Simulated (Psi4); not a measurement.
# TPSS/def2-TZVPP run of H2CO (formaldehyde)

Aim: the vertical ionisation energy of H2CO (formaldehyde) at TPSS/def2-TZVPP, from 2 runs. The job is set up through a Python script.

Program for the calculation: Psi4 1.11.

**Measured values to compare with.**

From NIST CCCBDB, for the gas: vertical ionisation energy 10.88 eV; dipole moment 2.33 D.

The results are compared with them further down.

## Step 1: The molecule

H2CO has 4 atoms, charge 0, and is taken as a singlet. SMILES: `C=O`. The shape is that of a PBE0-D4/def2-TZVP optimisation.

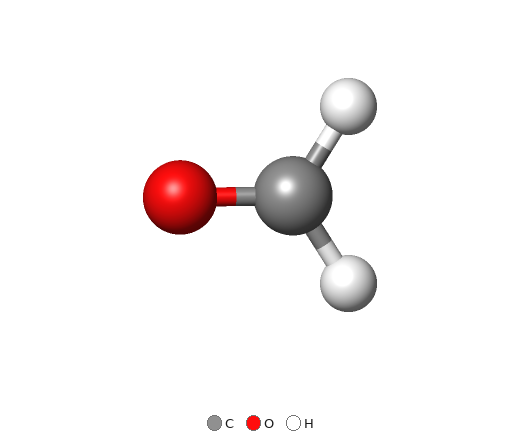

Viewed from a chosen angle; carbon grey, oxygen red, hydrogen white.

## Step 2: Energy and forces at TPSS/def2-TZVPP

File run.py:

```python
import psi4

psi4.set_memory('1600 MB')
psi4.set_num_threads(1)
psi4.core.set_output_file('output.dat', False)

molecule = psi4.geometry("""
C     -0.00529123    -0.00415740    -0.00623610
O      1.30769048     1.02876690     1.51423754
H     -1.02952279     1.05767971    -1.49382850
H     -0.27268748    -2.08228922    -0.01417295
units bohr
symmetry c1
no_reorient
no_com
""")

options = {'reference': 'rks', 'puream': True, 'e_convergence': 1e-09, 'd_convergence': 1e-08, 'scf_type': 'pk', 'dft_radial_points': 99, 'dft_spherical_points': 590}
psi4.set_options(options)

energy_value = psi4.gradient('tpss/def2-TZVPP')
print('gradient / Eh bohr^-1')
print(energy_value.np.round(6))
```

Started as:

```
python run.py
```

output.dat:

```text
[...]
  Running in c1 symmetry.
[...]
  Nuclear repulsion =   31.458073210444926
[...]
  Multiplicity = 1
[...]
  Nalpha       = 8
  Nbeta        = 8
[...]
    Number of basis functions: 90
[...]
   @RKS iter   1:  -114.41504203265028   -2.78413e-01   6.76067e-03 ADIIS/DIIS
[...]
   @RKS iter  10:  -114.56782577887357   -2.84217e-13   1.98648e-09 DIIS
[...]
    Orbital Energies [Eh]
    ---------------------
    Doubly Occupied:
       1A    -18.902256     2A    -10.083271     3A     -1.000303
       4A     -0.590157     5A     -0.455408     6A     -0.407006
       7A     -0.371391     8A     -0.232302
[...]
  @RKS Final Energy:  -114.56782577887357
   => Energetics <=
    Nuclear Repulsion Energy =             31.4580732104449261
    One-Electron Energy =                -217.8656026975584155
    Two-Electron Energy =                  86.5830355882177400
    DFT Exchange-Correlation Energy =     -14.7433318799778146
    Empirical Dispersion Energy =           0.0000000000000000
    VV10 Nonlocal Energy =                  0.0000000000000000
    Total Energy =                       -114.5678257788735692
[...]
 Multipole Moments:
 ------------------------------------------------------------------------------------
     Multipole            Electronic (a.u.)      Nuclear  (a.u.)        Total (a.u.)
 ------------------------------------------------------------------------------------
 L = 1.  Multiply by 2.5417464519 to convert [e a0] to [Debye]
 Dipole X            :         -9.6258331            9.1275662           -0.4982669
 Dipole Y            :         -7.5725137            7.1805813           -0.3919324
 Dipole Z            :        -11.1454846           10.5684823           -0.5770023
 Magnitude           :                                                    0.8572121
[...]
  -Total Gradient:
     Atom            X                  Y                   Z
    ------   -----------------  -----------------  -----------------
       1        0.010208700106     0.008079347619     0.011803504144
       2       -0.011917290532    -0.009380229948    -0.013796191133
       3        0.001158407890    -0.000582436832     0.001586243479
       4        0.000550258180     0.001883378138     0.000406529325
[...]
```

On the terminal:

```text
gradient / Eh bohr^-1
[[ 0.010209  0.008079  0.011804]
 [-0.011917 -0.00938  -0.013796]
 [ 0.001158 -0.000582  0.001586]
 [ 0.00055   0.001883  0.000407]]
```

Wall time 24 s (1 thread of AMD EPYC 9B14 (Zen 4), shared host); peak memory 0.8 GiB.

## Step 3: The doublet cation, same level

File ch2o.py:

```python
import psi4

psi4.set_memory(1600000000)
psi4.set_num_threads(1)
psi4.set_output_file('psi4.out', False)

mol = psi4.geometry("""
1 2
C     -0.00529123    -0.00415740    -0.00623610
O      1.30769048     1.02876690     1.51423754
H     -1.02952279     1.05767971    -1.49382850
H     -0.27268748    -2.08228922    -0.01417295
units bohr
symmetry c1
""")

psi4.set_options({
    'basis': 'def2-TZVPP',
    'reference': 'uks',
    'puream': True,
    'e_convergence': 1e-09,
    'd_convergence': 1e-08,
    'scf_type': 'pk',
    'dft_radial_points': 99,
    'dft_spherical_points': 590,
    'maxiter': 100,
})

E, wfn = psi4.gradient("tpss", molecule=mol, return_wfn=True)
print('gradient / Eh bohr^-1')
print(E.np.round(6))
print(f'energy = {wfn.energy():.10f} Eh')
```

Started as:

```
python ch2o.py
```

psi4.out:

```text
[...]
  Running in c1 symmetry.
[...]
  Nuclear repulsion =   31.458073210444926
[...]
  Multiplicity = 2
[...]
  Nalpha       = 8
  Nbeta        = 7
[...]
    Number of basis functions: 90
[...]
   @UKS iter   1:  -114.14394032038717   -7.31165e-03   3.11901e-03 ADIIS/DIIS
[...]
   @UKS iter  11:  -114.17572996004012   -1.01608e-11   4.32454e-09 DIIS
[...]
   @S^2 Observed:                7.568840768E-01
[...]
    Orbital Energies [Eh]
    ---------------------
    Alpha Occupied:
       1A    -19.354665     2A    -10.442470     3A     -1.414298
       4A     -0.946038     5A     -0.838005     6A     -0.789665
       7A     -0.745295     8A     -0.648778
    Alpha Virtual:
       9A     -0.424333    10A     -0.204946    11A     -0.161320
      12A     -0.145776    13A     -0.058510    14A     -0.047998
      15A     -0.011174    16A      0.104764    17A      0.123684
      18A      0.134294    19A      0.148869    20A      0.195723
      21A      0.201146    22A      0.300874    23A      0.400029
      24A      0.422945    25A      0.495415    26A      0.536136
[...]
  @UKS Final Energy:  -114.17572996004012
   => Energetics <=
    Nuclear Repulsion Energy =             31.4580732104449261
    One-Electron Energy =                -211.8600230076940534
    Two-Electron Energy =                  80.6082389927224341
    DFT Exchange-Correlation Energy =     -14.3820191555134134
    Empirical Dispersion Energy =           0.0000000000000000
    VV10 Nonlocal Energy =                  0.0000000000000000
    Total Energy =                       -114.1757299600401154
[...]
 Multipole Moments:
 ------------------------------------------------------------------------------------
     Multipole            Electronic (a.u.)      Nuclear  (a.u.)        Total (a.u.)
 ------------------------------------------------------------------------------------
 L = 1.  Multiply by 2.5417464519 to convert [e a0] to [Debye]
 Dipole X            :          0.5006556           -1.2903665           -0.7897109
 Dipole Y            :          0.3938954           -1.0152113           -0.6213159
 Dipole Z            :          0.5797159           -1.4941846           -0.9144687
 Magnitude           :                                                    1.3586500
[...]
  -Total Gradient:
     Atom            X                  Y                   Z
    ------   -----------------  -----------------  -----------------
       1       -0.003584701722    -0.002779444662    -0.004165683544
       2        0.002055616132     0.001617275105     0.002383133657
       3        0.002738886827    -0.007574921823     0.004745544542
       4       -0.001209794468     0.008737096283    -0.002962990601
[...]
```

Standard output:

```text
gradient / Eh bohr^-1
[[-0.003585 -0.002779 -0.004166]
 [ 0.002056  0.001617  0.002383]
 [ 0.002739 -0.007575  0.004746]
 [-0.00121   0.008737 -0.002963]]
energy = -114.1757299600 Eh
```

It took 42 s on 1 thread of AMD EPYC 9B14 (Zen 4), shared host; peak memory 0.8 GiB.

## Step 4: Outcome

At TPSS/def2-TZVPP:

| quantity | value |
| --- | --- |
| singlet H2CO: total energy | -114.56783 Eh |
| singlet H2CO: dipole moment | 2.18 D |
| singlet H2CO: HOMO energy | -6.32 eV |
| singlet H2CO: LUMO energy | -2.28 eV |
| singlet H2CO: HOMO–LUMO gap | 4.04 eV |
| singlet H2CO: largest force on an atom | 1.054 eV/Å |
| doublet cation: total energy | -114.17573 Eh |
| doublet cation: HOMO energy (highest over α and β) | -17.65 eV |
| doublet cation: LUMO energy (lowest over α and β) | -15.02 eV |
| doublet cation: ⟨S²⟩ | 0.757 |
| doublet cation: largest force on an atom | 0.481 eV/Å |
| vertical ionisation energy (to the doublet cation) | 10.669 eV |

In words: The vertical ionisation energy comes to 10.67 eV (1029 kJ/mol). The largest force (singlet H2CO) is 1.05 eV/Å: the shape isn't a stationary point for this species at this level. −ε(HOMO) before ionisation, 6.32 eV, is 4.35 eV below this ionisation energy. The measured vertical value is 10.88 eV (NIST CCCBDB): this level is 0.21 eV (1.9 %) too low. At TPSS/def2-TZVPP: Experiment gives 2.33 D for the dipole moment (NIST CCCBDB), so the computed value is 0.15 D (6 %) too low.
